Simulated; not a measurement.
**Y on the Sn site (charge -1) in SnO2: levels by LDA and G0W0**

Wanted: localised states, quasiparticle levels and excitons of Y on the Sn site (charge -1) in SnO2.

Main program and level: unnamed code; LDA, HSE06 and G0W0 in a supercell, plane waves, PAW.

### Step 1. Starting point

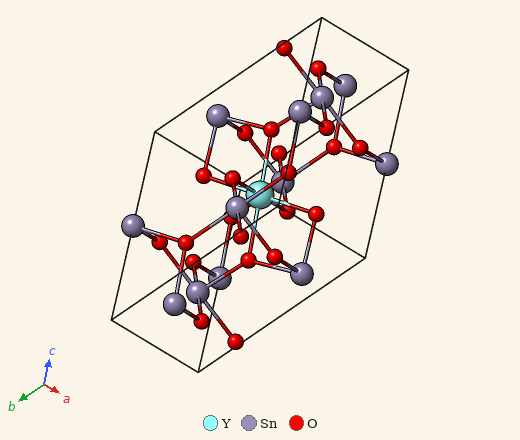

Start, viewed from a free direction; yttrium light teal, tin purple, oxygen red. Some periodic images of atoms are drawn too.

The cell holds 24 atoms: 1 Y, 7 Sn and 16 O. Its edges and angles: a = 6.701 Å, b = 6.701 Å, c = 7.941 Å, α = 115.0°, β = 65.0°, γ = 90.0°. It derives from SnO2. Nearest the centre at fractional (0.000, 0.000, 0.000): Y1 at 0.00 Å, O17 at 2.11 Å, O9 at 2.11 Å, O15 at 2.19 Å, O22 at 2.19 Å, O23 at 2.19 Å, O14 at 2.19 Å, Sn4 at 3.20 Å. The cell carries charge −1.

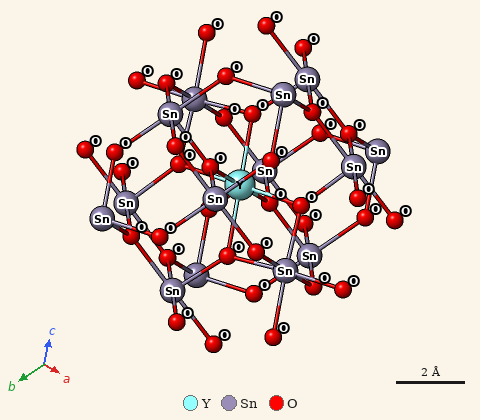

The atoms within 5 Å of the centre.

The structure was relaxed with LDA (ions only). The runs that relaxed it are not among those shown.

### Step 2. The perfect supercell: LDA

This step: DFT, LDA, plane waves, PAW; PAW set soft_1.

Contents of input.yaml:

```yaml
crystal:
  lattice:
    - [-4.738, -4.738, 0.0]
    - [-4.738, 4.738, 0.0]
    - [0.0, -4.738, -6.373]
  atoms:
    - { symbol: Sn, position: [0.0, 0.0, 0.0] }
    - { symbol: Sn, position: [0.25, 0.75, 0.5] }
    - { symbol: Sn, position: [0.5, 0.5, 0.0] }
    - { symbol: Sn, position: [0.75, 0.25, 0.5] }
    - { symbol: Sn, position: [0.625, 0.875, 0.75] }
    - { symbol: Sn, position: [0.875, 0.625, 0.25] }
    - { symbol: Sn, position: [0.125, 0.375, 0.75] }
    - { symbol: Sn, position: [0.375, 0.125, 0.25] }
    - { symbol: O, position: [0.6938806991, 0.0, 0.0] }
    - { symbol: O, position: [0.9438806991, 0.75, 0.5] }
    - { symbol: O, position: [0.1938806991, 0.5, 0.0] }
    - { symbol: O, position: [0.4438806991, 0.25, 0.5] }
    - { symbol: O, position: [0.625, 0.1811193009, 0.75] }
    - { symbol: O, position: [0.875, 0.9311193009, 0.25] }
    - { symbol: O, position: [0.125, 0.6811193009, 0.75] }
    - { symbol: O, position: [0.375, 0.4311193009, 0.25] }
    - { symbol: O, position: [0.3061193009, 0.0, 0.0] }
    - { symbol: O, position: [0.5561193009, 0.75, 0.5] }
    - { symbol: O, position: [0.8061193009, 0.5, 0.0] }
    - { symbol: O, position: [0.0561193009, 0.25, 0.5] }
    - { symbol: O, position: [0.625, 0.5688806991, 0.75] }
    - { symbol: O, position: [0.875, 0.3188806991, 0.25] }
    - { symbol: O, position: [0.125, 0.0688806991, 0.75] }
    - { symbol: O, position: [0.375, 0.8188806991, 0.25] }
kpoints:
  mp_grid: { grid: [3, 3, 2] }
hamiltonian:
  xc: lda
  pseudopotentials: { kind: paw, paw: { folder: soft_1 }, xc_functional: pbe }
scf:
  occupations: { method: fixed }
  n_extra_bands: 11
output:
  eigenvalues: true
```

Run with:

```
$ dft run input.yaml --threads 8 --pin off --max-ram 17510MiB --backend cpu --events-out ev --progress --plain --runs-dir out
```

Numbers of over 12 decimals in the logs are rounded to 6 here.

Log:

```text
[...]
--- Band table (eV; the first three rows and the last of 8) ---
  k-point 0: bands = [... 100 lower, 8.3195, 8.3982, 8.3983, 9.1999, 10.3179, 14.1551, 14.1551, 14.1551, ... 7 higher]
  k-point 1: bands = [... 100 lower, 8.3551, 8.3551, 8.6842, 8.6842, 12.8764, 12.8764, 13.8576, 13.8576, ... 7 higher]
  k-point 2: bands = [... 100 lower, 8.4073, 8.4888, 8.6431, 8.9421, 11.7816, 13.5966, 14.1559, 14.5230, ... 7 higher]
  k-point 7: bands = [... 100 lower, 8.4535, 8.4810, 8.4810, 8.7433, 12.4771, 14.0808, 14.0808, 14.5709, ... 7 higher]
[key lines of the parts left out:]
SCF converged after 8 iterations
Free energy (F): -55922.147032 eV
Fermi energy:    9.199857 eV
```

The job ended after 3.5 s (8 threads of Intel Xeon at 2.70GHz, shared host; peak memory 1.5 GiB; 22 s of CPU time).

This step gave:

```
gap                  : 1.118 eV
valence top at       : k = Γ
conduction bottom at : k = Γ
least direct gap     : 1.118 eV
```

In a supercell the zone is folded, so edges from different points of the primitive zone can meet at one k.

### Step 3. The perfect supercell: G0W0

G0W0 replaces the xc potential by the self-energy, built once from these orbitals. Only a window of levels is corrected, while the sums run over the empty bands that the input names. This step takes PAW set soft_1 files.

This step: G0W0 on LDA, plane waves, PAW; PAW set soft_1.

input.yaml, as its differences from that of step 2:

```diff
@@ -37,4 +37,7 @@
   occupations: { method: fixed }
-  n_extra_bands: 11
-output:
-  eigenvalues: true
+gw:
+  n_empty_bands: 340
+  ecut_chi: 90.0
+  qp_bands: [v5, c5]
+  qp_kpoints: band_edges
+  screening: { model: contour_deformation }
```

Log:

```text
[...]
Crystal: 24 atoms, lattice volume = 286.130 Å³
Basis set: ecut = 420 eV, 5597 PW (Γ)
Bands: 128, of which v1, the nominal top of the filled ones, is band 104 counted from 1 (103 counted from 0)
Symmetry: 16 space group operations
k-points: 8 of 18
[...]
0   107     14.1551   -14.5391    -3.9791   -20.4013  0.7988    16.0913    16.0381  root
[...]
7   106     14.0808   -15.0253    -3.8355   -20.6726  0.7941    15.9450    15.8927  root
     7   107     14.0808   -15.0253    -3.8355   -20.6726  0.7941    15.9450    15.8927  root
     7   108     14.5709   -14.0355    -4.0318   -19.8528  0.7944    16.4110    16.3565  root
     7   109     14.7389   -14.5287    -4.1385   -20.6005  0.7927    16.7349    16.6722  root
[key lines of the parts left out:]
SCF converged after 8 iterations
Free energy (F): -55922.147032 eV
Fermi energy:    9.199855 eV
```

Elapsed: 4.6 min, on 8 threads; peak memory 4.1 GiB.

This step gave:

- bands summed: 444
- RPA ε∞ on this mesh (eigenvalues): 4.701, 4.711, 4.860
- plane waves in the screening matrix: 541
- G0W0 gap on the mesh: 2.778 eV
- k of the valence top: 0, 0, 0
- k of the conduction bottom: 0, 0, 0
- starting gap on the mesh: 1.118 eV
- least direct G0W0 gap on the computed points: 2.778 eV

The gap on the mesh goes from 1.12 eV to 2.78 eV, a correction of +1.66 eV. Between the two edge states, bare exchange in place of the xc potential would open the gap by 10.34 eV, and correlation takes back 8.68 eV.

### Step 4. The perfect supercell: HSE06

HSE06 mixes in a quarter of exact exchange at short range. Exchange couples all pairs of k points, which makes a full band path dear, so levels are read on the mesh and at chosen points.

This step: DFT, HSE06, plane waves, PAW; PAW set soft_1.

input.yaml, as its differences from that of step 3:

```diff
@@ -33,11 +33,12 @@
 hamiltonian:
-  xc: lda
-  pseudopotentials: { kind: paw, paw: { folder: soft_1 }, xc_functional: pbe }
+  xc: hse06
+  pseudopotentials: { kind: paw, paw: { folder: soft_1 } }
 scf:
   occupations: { method: fixed }
-gw:
-  n_empty_bands: 340
-  ecut_chi: 90.0
-  qp_bands: [v5, c5]
-  qp_kpoints: band_edges
-  screening: { model: contour_deformation }
+  n_extra_bands: 7
+output:
+  eigenvalues: true
+  write_density: true
+  write_potential: true
+  elf: true
+  volumetric_format: npy
```

Log:

```text
[...]
davidson cushion auto → on  (no smearing: the cushion is to keep the highest requested band from converging to the state above it; pin scf.eigensolver.cushion to override)
Crystal: 24 atoms, lattice volume = 286.130 Å³
Basis set: ecut = 420 eV, 5597 PW (Γ)
Bands: 111, of which v1, the nominal top of the filled ones, is band 104 counted from 1 (103 counted from 0)
Symmetry: 16 space group operations
k-points: 8 of 18
[...]
Fermi energy:    8.224063 eV
[...]
--- Band table (eV; the first three rows and the last of 8) ---
  k-point 0: bands = [... 100 lower, 7.4585, 7.5072, 7.5075, 8.2241, 11.2422, 15.4056, 15.4056, 15.4056, ... 3 higher]
  k-point 1: bands = [... 100 lower, 7.4197, 7.4197, 7.6889, 7.6889, 13.9126, 13.9126, 15.0744, 15.0744, ... 3 higher]
  k-point 2: bands = [... 100 lower, 7.5028, 7.5300, 7.7181, 7.9775, 12.6942, 14.7390, 15.3904, 15.8018, ... 3 higher]
  k-point 7: bands = [... 100 lower, 7.5440, 7.5575, 7.5926, 7.7844, 13.4515, 15.2737, 15.2737, 15.7966, ... 3 higher]
[key lines of the parts left out:]
Free energy (F): -57302.818510 eV
```

Wall time 53 s (8 threads); peak memory 4.8 GiB; 5.9 min of CPU time.

This step gave:

| Property | Result |
| --- | --- |
| gap | 3.018 eV |
| valence top at | k = Γ |
| conduction bottom at | k = Γ |
| least direct gap | 3.018 eV |

The gap stands +1.90 eV against LDA.

### Step 5. Is the closed shell lowest? The triplet at this geometry

This step: DFT, LDA, plane waves, PAW; PAW set soft_1.

Contents of input.yaml:

```yaml
crystal:
  lattice:
    - [-4.738, -4.738, 0.0]
    - [-4.738, 4.738, 0.0]
    - [0.0, -4.738, -6.373]
  atoms:
    - { symbol: "Y", position: [0.0, 0.0, 0.0] }
    - { symbol: Sn, position: [0.2510847777, 0.7489152223, 0.4978304446] }
    - { symbol: Sn, position: [0.5, 0.5, 0.0] }
    - { symbol: Sn, position: [0.7489152223, 0.2510847777, 0.5021695554] }
    - { symbol: Sn, position: [0.6239163078, 0.8760836922, 0.7521673844] }
    - { symbol: Sn, position: [0.8721863098, 0.6278136902, 0.2556273804] }
    - { symbol: Sn, position: [0.1278136902, 0.3721863098, 0.7443726196] }
    - { symbol: Sn, position: [0.3760836922, 0.1239163078, 0.2478326156] }
    - { symbol: O, position: [0.6848421478, 0.0, 0.0] }
    - { symbol: O, position: [0.9427198844, 0.7526414421, 0.5052828841] }
    - { symbol: O, position: [0.1925989219, 0.5, 0.0] }
    - { symbol: O, position: [0.4480027685, 0.2473585579, 0.4947171159] }
    - { symbol: O, position: [0.6239088994, 0.1832685993, 0.7521822012] }
    - { symbol: O, position: [0.8656476066, 0.9314951452, 0.2687047869] }
    - { symbol: O, position: [0.1343523934, 0.6627903583, 0.7312952131] }
    - { symbol: O, position: [0.3760911006, 0.4310863981, 0.2478177988] }
    - { symbol: O, position: [0.3151578522, 0.0, 0.0] }
    - { symbol: O, position: [0.5519972315, 0.7526414421, 0.5052828841] }
    - { symbol: O, position: [0.8074010781, 0.5, 0.0] }
    - { symbol: O, position: [0.0572801156, 0.2473585579, 0.4947171159] }
    - { symbol: O, position: [0.6239088994, 0.5689136019, 0.7521822012] }
    - { symbol: O, position: [0.8656476066, 0.3372096417, 0.2687047869] }
    - { symbol: O, position: [0.1343523934, 0.0685048548, 0.7312952131] }
    - { symbol: O, position: [0.3760911006, 0.8167314007, 0.2478177988] }
total_charge: -1
kpoints:
  mp_grid: { grid: [3, 3, 2] }
hamiltonian:
  xc: lda
  pseudopotentials: { kind: paw, paw: { folder: soft_1 }, xc_functional: pbe }
scf:
  occupations: { method: fermi_dirac, width: 0.01 }
  n_extra_bands: 12
output:
  eigenvalues: true
magnetization:
  spin_polarized: true
  initial_magnetization: 2.0
  spin_locking: { lock_magnetization: hard }
```

Log:

```text
[...]
k-point 0 ↑: bands = [... 99 lower, 8.2808, 8.4288, 8.5865, 9.0832, 10.9500, 13.9750, 14.3980, 14.5649, ... 9 higher]
  k-point 1 ↑: bands = [... 99 lower, 8.4987, 8.5337, 8.5833, 8.6507, 13.0799, 13.2227, 13.8289, 13.8980, ... 9 higher]
  k-point 2 ↑: bands = [... 99 lower, 8.3491, 8.4958, 8.6004, 8.8307, 12.2239, 13.9734, 14.4543, 14.7026, ... 9 higher]
  k-point 9 ↓: bands = [... 99 lower, 8.5354, 8.5865, 8.6416, 8.8657, 12.9641, 14.3559, 14.5631, 14.6826, ... 9 higher]
[key lines of the parts left out:]
SCF converged after 16 iterations
Magnetization: 2.0000 μB (104.0000 up, 102.0000 down)
Free energy (F): -53777.572663 eV
Fermi energy:    11.153630 (↑ 13.470296, ↓ 8.836965) eV
```

Wall time 18 s (8 threads); peak memory 1.9 GiB; 2 min of CPU time.

### Step 6. The defect cell: LDA

input.yaml, as its differences from that of step 5:

```diff
@@ -37,9 +37,17 @@
 scf:
-  occupations: { method: fermi_dirac, width: 0.01 }
-  n_extra_bands: 12
+  occupations: { method: fixed }
+  n_extra_bands: 11
 output:
   eigenvalues: true
-magnetization:
-  spin_polarized: true
-  initial_magnetization: 2.0
-  spin_locking: { lock_magnetization: hard }
+  band_densities:
+    - { bands: [v5, v5] }
+    - { bands: [v4, v4] }
+    - { bands: [v3, v3] }
+    - { bands: [v2, v2] }
+    - { bands: [v1, v1] }
+    - { bands: [c1, c1] }
+    - { bands: [c2, c2] }
+    - { bands: [c3, c3] }
+    - { bands: [c4, c4] }
+    - { bands: [c5, c5] }
+  volumetric_format: npy
```

Log:

```text
[...]
Crystal: 24 atoms, lattice volume = 286.130 Å³
Basis set: ecut = 420 eV, 5597 PW (Γ)
Bands: 114, of which v1, the nominal top of the filled ones, is band 103 counted from 1 (102 counted from 0)
Symmetry: 2 space group operations
k-points: 10 of 18
[...]
SCF iter   1: F=—  HF=-53785.534533 eV  |F-HF|=—  |Δ(HF+E_count)|=         —  Δρ=6.56e-2  dr2=1.48e1  ethr=3.10e-3  ⟨swp⟩=4.0  Hψ=4109  notcnv=0  defer=88
[...]
SCF iter  11: F=-53781.294902 eV  HF=-53781.294902 eV  |F-HF|=1.56e-8  |Δ(HF+E_count)|=   3.83e-8  Δρ=3.38e-6  dr2=2.80e-8  ethr=4.85e-11  ⟨swp⟩=3.8  Hψ=2675  notcnv=0
SCF 1 converged in 11 iterations: F = -53781.294902 eV  dr2 = 2.80e-8
[...]
SCF converged after 11 iterations
Free energy (F): -53781.294902 eV
[...]
Internal energy: -53781.294902 eV  (E = F + TS)
E sigma→0 (E₀):  -53781.294902 eV
Fermi energy:    9.303739 eV
[...]
--- Band table (eV; the first three rows and the last of 10) ---
  k-point 0: bands = [... 99 lower, 8.4690, 8.6070, 9.0496, 9.3037, 10.9602, 14.0012, 14.3856, 14.5879, ... 7 higher]
  k-point 1: bands = [... 99 lower, 8.6955, 8.7017, 8.9061, 9.0456, 13.1162, 13.1775, 13.8616, 13.9239, ... 7 higher]
  k-point 2: bands = [... 99 lower, 8.5623, 8.7039, 9.0382, 9.0595, 12.2350, 13.9824, 14.4380, 14.6755, ... 7 higher]
  k-point 9: bands = [... 99 lower, 8.5688, 8.6210, 8.6575, 8.8922, 12.8623, 14.2786, 14.4584, 14.6359, ... 7 higher]
--- Band densities, each state counted as filled ---
  window                                       electrons  max residual (eV)  cut levels
  bands: [v5, v5]                               2.000000             2.4e-5           0
  bands: [v4, v4]                               2.000000             2.5e-5           0
  bands: [v3, v3]                               2.000000             2.4e-5           0
  bands: [v2, v2]                               2.000000             2.4e-5           0
  bands: [v1, v1]                               2.000000             2.1e-5           0
  bands: [c1, c1]                               2.000000             6.6e-7           0
  bands: [c2, c2]                               2.000000             1.5e-6           0
  bands: [c3, c3]                               2.000000             1.4e-6           0
  bands: [c4, c4]                               2.000000             1.5e-6           0
  bands: [c5, c5]                               2.000000             1.6e-6           0
```

Elapsed: 10 s, on 8 threads; peak memory 1.7 GiB; 70 s of CPU time.

In the SCF lines HF is the Harris–Foulkes energy and dr2 the Hartree energy of the density residual, in eV; the loop may stop once dr2 is under the threshold and the program's other checks hold. Hψ counts applications of the Hamiltonian.

This step gave:

```yaml
highest_filled_to_lowest_empty_level: 1.656 eV
highest_filled_level_at: k = Γ
lowest_empty_level_at: k = Γ
least_direct_gap: 1.656 eV
```

Levels on the run's own zero; densities are means over the k mesh. Frontier bands, by row:

```csv
band,lowest (eV),highest (eV),share of its density within 3 A of the centre,share of the cell's volume,participation ratio
v5,8.408,8.488,0.4999,0.3954,0.0953
v4,8.424,8.695,0.5668,0.3954,0.1072
v3,8.561,8.704,0.551,0.3954,0.0998
v2,8.645,9.05,0.5929,0.3954,0.0849
v1,8.805,9.304,0.6288,0.3954,0.0738
c1,10.96,13.73,0.2885,0.3954,0.2249
c2,13.18,14.42,0.2865,0.3954,0.2324
c3,13.86,14.69,0.2825,0.3954,0.2364
c4,13.92,14.71,0.333,0.3954,0.2675
c5,14.25,15.01,0.3434,0.3954,0.2778
```

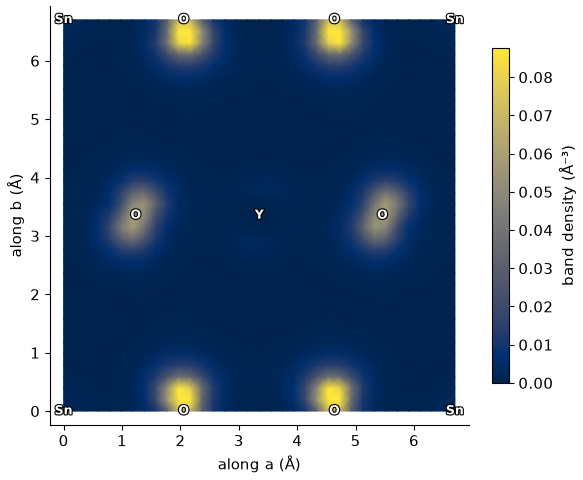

Band density in the ab plane at fractional z = 0.000, through the centre, with atoms of Y and Sn and O within 0.45 Å of it.

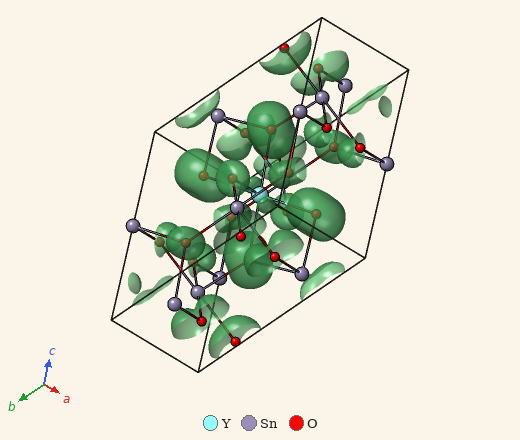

Surface of band density = 0.015 Å⁻³, which holds about 70 % of the integral of its size.

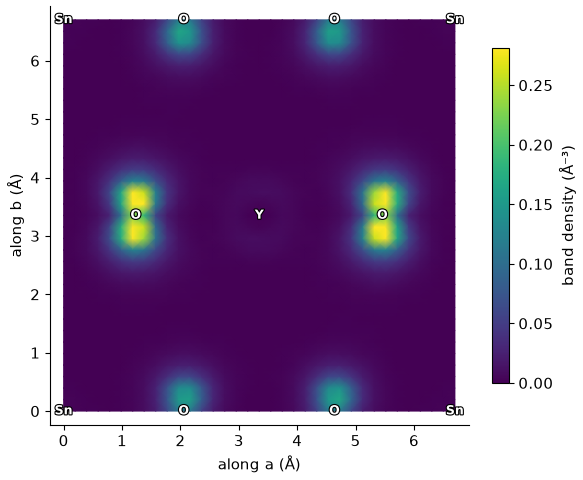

Band density in the ab plane at fractional z = 0.000, through the centre, with atoms of Y and Sn and O within 0.45 Å of it.

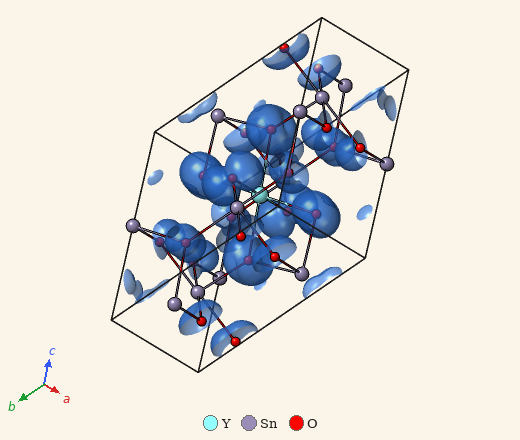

Surface of band density = 0.015 Å⁻³, which holds about 70 % of the integral of its size.

The triplet lies +3.72 eV from this closed shell.

(Part 1 of 2 ends here.)

[Paths, hosts, dates, memory and timing lines, banners, echoed tables and standing remarks are left out of the program output.]

[Logs are printed without paths, hosts, clocks, repeated set-up lines and the standing remarks that a program may print on its own settings, such as how far it seeks lower states.]

[Runs of the session that timed out or met a known fault of the program may be left out.]

[Cells called generated may have been cut or substituted from an entry of the Crystallography Open Database or the Materials Project.]

[Hosts, paths, dates, database ids (printed as entryN), source tags and the programs' standing remarks are cut or masked in the printed files.]
